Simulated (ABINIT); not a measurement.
Positron calculation of RbMg₃ (part 1 of 2)

System: RbMg₃ (Pm-3m, 4 atoms in the cell).
Method: Kohn-Sham DFT of a periodic cell, LDA, JTH PAW LDA v2.0, no spin polarisation (ABINIT 10.8.3).

The structure was made by swapping elements on the sites of another compound; it need not be a known phase.

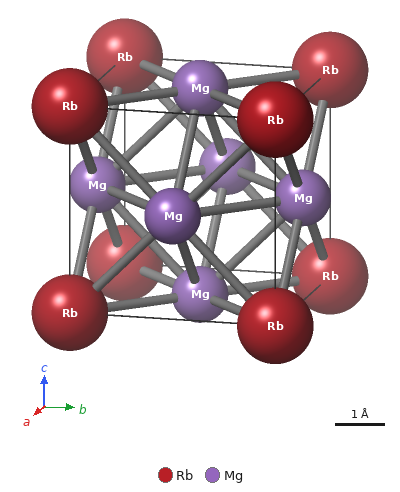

The structure as given in the input (ball-and-stick view of the cell of the calculation, seen slightly off an axis). Near neighbours in the crystal (not all of them lie inside the picture): Rb has 12 Mg at 3.11 Å; Mg has 8 Mg at 3.11 Å and 4 Rb at 3.11 Å.

Input file:
```
# Datasets
ndtset 2

# Pseudopotentials
pp_dirpath "./"
pseudos "Rb.LDA_PW-JTH.xml, Mg.LDA_PW-JTH.xml"

# Structure
structure "poscar:POSCAR"
natom 4

# Plane-wave basis
ecut 380.959407 eV
pawecutdg 28.0

# Exchange and correlation
ixc 7

# SCF cycle
nstep 80

# Output
iomode 3
prteig 0
prtebands 0
prtwf 0

# Dataset 1: electrons
kptopt1 1
ngkpt1 1 1 1
nshiftk1 1
shiftk1 0.0 0.0 0.0
nband1 24
occopt1 3
tsmear1 0.00499791
tolvrs1 1.0e-10
prtden1 1

# Dataset 2: positron in the electrons' density
positron2 1
ixcpositron2 11
getden2 1
kptopt2 0
nkpt2 1
kpt2 0.0 0.0 0.0
nband2 1
occopt2 2
occ2 1.0
posocc2 1.0
toldfe2 1.0e-7
nline2 10
nnsclo2 2
optforces2 0
optstress2 0
prtden2 0
```

File POSCAR:
```
RbMg3
1.0
    4.3997470400      0.0000000000      0.0000000000
    0.0000000000      4.3997470400      0.0000000000
    0.0000000000      0.0000000000      4.3997470400
Rb Mg
1 3
Direct
    0.0000000000      0.0000000000      0.0000000000  Rb
    0.5000000000      0.0000000000      0.5000000000  Mg
    0.0000000000      0.5000000000      0.5000000000  Mg
    0.5000000000      0.5000000000      0.0000000000  Mg
```

Command:
```bash
abinit run.abi > log 2>&1
```

Output:
```
.Version 10.8.3 of ABINIT
 DATASET    1 : space group Pm -3 m (#221); Bravais cP (primitive cubic)
================================================================================
 Values of the parameters that define the memory need for DATASET  1.
     intxc =       0    ionmov =       0      iscf =      17    lmnmax =      13
     lnmax =       5     mgfft =      30  mpssoang =       3    mqgrid =    3001
     natom =       4  nloc_mem =       2    nspden =       1   nspinor =       1
    nsppol =       1      nsym =      48    n1xccc =       1    ntypat =       2
    occopt =       3   xclevel =       1
       mpw =         710          nfft =       27000          nkpt =           1
 PAW method is used; the additional fine FFT grid is defined by:
   mgfftf=        40    nfftf =     64000
================================================================================
================================================================================

 DATASET    2 : space group Pm -3 m (#221); Bravais cP (primitive cubic)
================================================================================
 Values of the parameters that define the memory need for DATASET  2.
     intxc =       0    ionmov =       0      iscf =      17    lmnmax =      13
     lnmax =       5     mgfft =      30  mpssoang =       3    mqgrid =    3001
     natom =       4  nloc_mem =       2    nspden =       1   nspinor =       1
    nsppol =       1      nsym =      48    n1xccc =       1    ntypat =       2
    occopt =       2   xclevel =       1
       mpw =         710          nfft =       27000          nkpt =           1
 PAW method is used; the additional fine FFT grid is defined by:
   mgfftf=        40    nfftf =     64000
================================================================================
================================================================================

--------------------------------------------------------------------------------
------------- Echo of variables that govern the present computation ------------
--------------------------------------------------------------------------------
 -outvars: echo values of preprocessed input variables --------
            acell      1.0000000000E+00  1.0000000000E+00  1.0000000000E+00 Bohr
              amu      8.54678000E+01  2.43050000E+01
             ecut      1.40000000E+01 Hartree
           getden1          0
           getden2          1
              ixc           7
      ixcpositron1          1
      ixcpositron2         11
           jdtset        1    2
           kptopt1          1
           kptopt2          0
         kptrlatt        1    0    0      0    1    0      0    0    1
          kptrlen1     8.31431693E+00
          kptrlen2     3.00000000E+01
            natom           4
            nband1         24
            nband2          1
           ndtset           2
            ngfft          30      30      30
          ngfftdg          40      40      40
             nkpt           1
            nline1          4
            nline2         10
           nnsclo1          0
           nnsclo2          2
            nstep          80
             nsym          48
           ntypat           2
           occopt1          3
           occopt2          2
        optforces1          2
        optforces2          0
        optstress1          1
        optstress2          0
        pawecutdg      2.80000000E+01 Hartree
         positron1          0
         positron2          1
           prtden1          1
           prtden2          0
        prtebands           0
           prteig           0
            prtwf           0
            rprim      8.3143169289E+00  0.0000000000E+00  0.0000000000E+00
                       0.0000000000E+00  8.3143169289E+00  0.0000000000E+00
                       0.0000000000E+00  0.0000000000E+00  8.3143169289E+00
           shiftk1     0.00000000E+00  0.00000000E+00  0.00000000E+00
           shiftk2     5.00000000E-01  5.00000000E-01  5.00000000E-01
          spgroup         221
           toldfe1     0.00000000E+00 Hartree
           toldfe2     1.00000000E-07 Hartree
           tolvrs1     1.00000000E-10
           tolvrs2     0.00000000E+00
           tsmear1     4.99791000E-03 Hartree
           tsmear2     1.00000000E-02 Hartree
            typat      1  2  2  2
           useylm           1
           xangst      0.0000000000E+00  0.0000000000E+00  0.0000000000E+00
                       2.1998735200E+00  0.0000000000E+00  2.1998735200E+00
                       0.0000000000E+00  2.1998735200E+00  2.1998735200E+00
                       2.1998735200E+00  2.1998735200E+00  0.0000000000E+00
            xcart      0.0000000000E+00  0.0000000000E+00  0.0000000000E+00
                       4.1571584644E+00  0.0000000000E+00  4.1571584644E+00
                       0.0000000000E+00  4.1571584644E+00  4.1571584644E+00
                       4.1571584644E+00  4.1571584644E+00  0.0000000000E+00
             xred      0.0000000000E+00  0.0000000000E+00  0.0000000000E+00
                       5.0000000000E-01  0.0000000000E+00  5.0000000000E-01
                       0.0000000000E+00  5.0000000000E-01  5.0000000000E-01
                       5.0000000000E-01  5.0000000000E-01  0.0000000000E+00
            znucl       37.00000   12.00000

================================================================================

 chkinp: Checking input parameters for consistency, jdtset=   1.

 chkinp: Checking input parameters for consistency, jdtset=   2.

================================================================================
== DATASET  1 ==================================================================

--- !DatasetInfo
iteration_state: {dtset: 1, }
dimensions: {natom: 4, nkpt: 1, mband: 24, nsppol: 1, nspinor: 1, nspden: 1, mpw: 710, }
cutoff_energies: {ecut:  14.0, pawecutdg:  28.0, }
electrons: {nelect:   3.90000000E+01, charge:   0.00000000E+00, occopt:   3.00000000E+00, tsmear:   4.99791000E-03, }
meta: {optdriver: 0, ionmov: 0, optcell: 0, iscf: 17, paral_kgb: 0, }
...

 Exchange-correlation functional for the present dataset will be:
  LDA: Perdew-Wang 92 LSD fit to Ceperley-Alder data - ixc=7
  J.P.Perdew and Y.Wang, PRB 45, 13244 (1992)

 Real(R)+Recip(G) space primitive vectors, cartesian coordinates (Bohr,Bohr^-1):
 R(1)=  8.3143169  0.0000000  0.0000000  G(1)=  0.1202745  0.0000000  0.0000000
 R(2)=  0.0000000  8.3143169  0.0000000  G(2)=  0.0000000  0.1202745  0.0000000
 R(3)=  0.0000000  0.0000000  8.3143169  G(3)=  0.0000000  0.0000000  0.1202745
 Unit cell volume ucvol=  5.7475099E+02 bohr^3
 Angles (23,13,12)=  9.00000000E+01  9.00000000E+01  9.00000000E+01 degrees

 Coarse grid specifications (used for wave-functions):

 getcut: wavevector=  0.0000  0.0000  0.0000  ngfft=  30  30  30
         ecut(hartree)=     14.000   => boxcut(ratio)=   2.14223

 Fine grid specifications (used for densities):

 getcut: wavevector=  0.0000  0.0000  0.0000  ngfft=  40  40  40
         ecut(hartree)=     28.000   => boxcut(ratio)=   2.01971

--- Pseudopotential description ------------------------------------------------
- pspini: atom type   1  psp file is ./Rb.LDA_PW-JTH.xml
 Pseudopotential format is: paw10
 basis_size (lnmax)=  5 (lmn_size= 13), orbitals=   0   0   1   1   2
 Spheres core radius: rc_sph= 2.31324876
 Shapefunction is BESSEL type: shapef(r,l)=aa(1,l)*jl(q(1,l)*r)+aa(2,l)*jl(q(2,l)*r)
 Radius for shape functions =  1.75956284
 Compensation charge density is not taken into account in XC energy/potential

- pspini: atom type   2  psp file is ./Mg.LDA_PW-JTH.xml
 Pseudopotential format is: paw10
 basis_size (lnmax)=  4 (lmn_size=  8), orbitals=   0   0   1   1
 Spheres core radius: rc_sph= 1.90157919
 Shapefunction is SIN type: shapef(r)=[sin(pi*r/rshp)/(pi*r/rshp)]**2
 Radius for shape functions =  1.70710089
 Compensation charge density is not taken into account in XC energy/potential

   3.20524763E+03                                ecore*ucvol(ha*bohr**3)
--------------------------------------------------------------------------------

================================================================================

--- !BeginCycle
iteration_state: {dtset: 1, }
solver: {iscf: 17, nstep: 80, nline: 4, wfoptalg: 10, }
tolerances: {tolvrs: 1.00E-10, }
...

     iter   Etot(hartree)      deltaE(h)  residm     nres2
 ETOT  1  -213.28204956272    -2.133E+02 1.836E+00 1.176E+00
 ETOT  2  -214.72331563197    -1.441E+00 4.799E-03 9.025E-01
 ETOT  3  -214.71306723470     1.025E-02 4.445E-03 3.669E-01
 ETOT  4  -214.70624396933     6.823E-03 2.048E-04 4.000E-03
 ETOT  5  -214.70625494871    -1.098E-05 4.407E-06 9.930E-04
 ETOT  6  -214.70624588773     9.061E-06 4.072E-07 5.536E-05
 ETOT  7  -214.70624559776     2.900E-07 1.544E-08 4.511E-06
 ETOT  8  -214.70624554028     5.748E-08 2.388E-09 3.564E-07
 ETOT  9  -214.70624553839     1.887E-09 1.039E-10 2.965E-08
 ETOT 10  -214.70624553840    -8.129E-12 1.542E-11 1.015E-09
 ETOT 11  -214.70624553839     3.837E-12 1.333E-13 7.759E-11

 At SCF step   11       nres2   =  7.76E-11 < tolvrs=  1.00E-10 =>converged.

 Cartesian components of stress tensor (hartree/bohr^3)
  sigma(1 1)= -3.88200319E-04  sigma(3 2)=  0.00000000E+00
  sigma(2 2)= -3.88200319E-04  sigma(3 1)=  0.00000000E+00
  sigma(3 3)= -3.88200319E-04  sigma(2 1)=  0.00000000E+00

--- !ResultsGS
iteration_state: {dtset: 1, }
comment   : Summary of ground state results
lattice_vectors:
- [  8.3143169,   0.0000000,   0.0000000, ]
- [  0.0000000,   8.3143169,   0.0000000, ]
- [  0.0000000,   0.0000000,   8.3143169, ]
lattice_lengths: [   8.31432,    8.31432,    8.31432, ]
lattice_angles: [ 90.000,  90.000,  90.000, ] # degrees, (23, 13, 12)
lattice_volume:   5.7475099E+02
convergence: {deltae:  3.837E-12, res2:  7.759E-11, residm:  1.333E-13, diffor: null, }
etotal    :  -2.14706246E+02
entropy   :   0.00000000E+00
fermie    :   1.93650306E-01
cartesian_stress_tensor: # hartree/bohr^3
- [ -3.88200319E-04,   0.00000000E+00,   0.00000000E+00, ]
- [  0.00000000E+00,  -3.88200319E-04,   0.00000000E+00, ]
- [  0.00000000E+00,   0.00000000E+00,  -3.88200319E-04, ]
pressure_GPa:   1.1421E+01
xred      :
- [  0.0000E+00,   0.0000E+00,   0.0000E+00, Rb]
- [  5.0000E-01,   0.0000E+00,   5.0000E-01, Mg]
- [  0.0000E+00,   5.0000E-01,   5.0000E-01, Mg]
- [  5.0000E-01,   5.0000E-01,   0.0000E+00, Mg]
cartesian_forces: # hartree/bohr
- [ -0.00000000E+00,  -0.00000000E+00,  -0.00000000E+00, ]
- [ -0.00000000E+00,  -0.00000000E+00,  -0.00000000E+00, ]
- [ -0.00000000E+00,  -0.00000000E+00,  -0.00000000E+00, ]
- [ -0.00000000E+00,  -0.00000000E+00,  -0.00000000E+00, ]
force_length_stats: {min:   0.00000000E+00, max:   0.00000000E+00, mean:   0.00000000E+00, }
...

 Integrated electronic density in atomic spheres:
 ------------------------------------------------
 Atom  Sphere_radius  Integrated_density
    1        2.31325          6.98948021
    2        1.90158          8.27802402
    3        1.90158          8.27802402
    4        1.90158          8.27802402

================================================================================

 ----iterations are completed or convergence reached----

 Mean square residual over all n,k,spin=   47.291E-15; max=  13.335E-14
 reduced coordinates (array xred) for    4 atoms
       0.000000000000      0.000000000000      0.000000000000
       0.500000000000      0.000000000000      0.500000000000
       0.000000000000      0.500000000000      0.500000000000
       0.500000000000      0.500000000000      0.000000000000
 rms dE/dt=  0.0000E+00; max dE/dt=  0.0000E+00; dE/dt below (all hartree)
    1       0.000000000000      0.000000000000      0.000000000000
    2       0.000000000000      0.000000000000      0.000000000000
    3       0.000000000000      0.000000000000      0.000000000000
    4       0.000000000000      0.000000000000      0.000000000000
```

Cost: a run of the ABINIT calculation behind this (4 atoms in its input) needed 2.8 s on one thread of Arm Neoverse V2. The host was shared with other jobs.
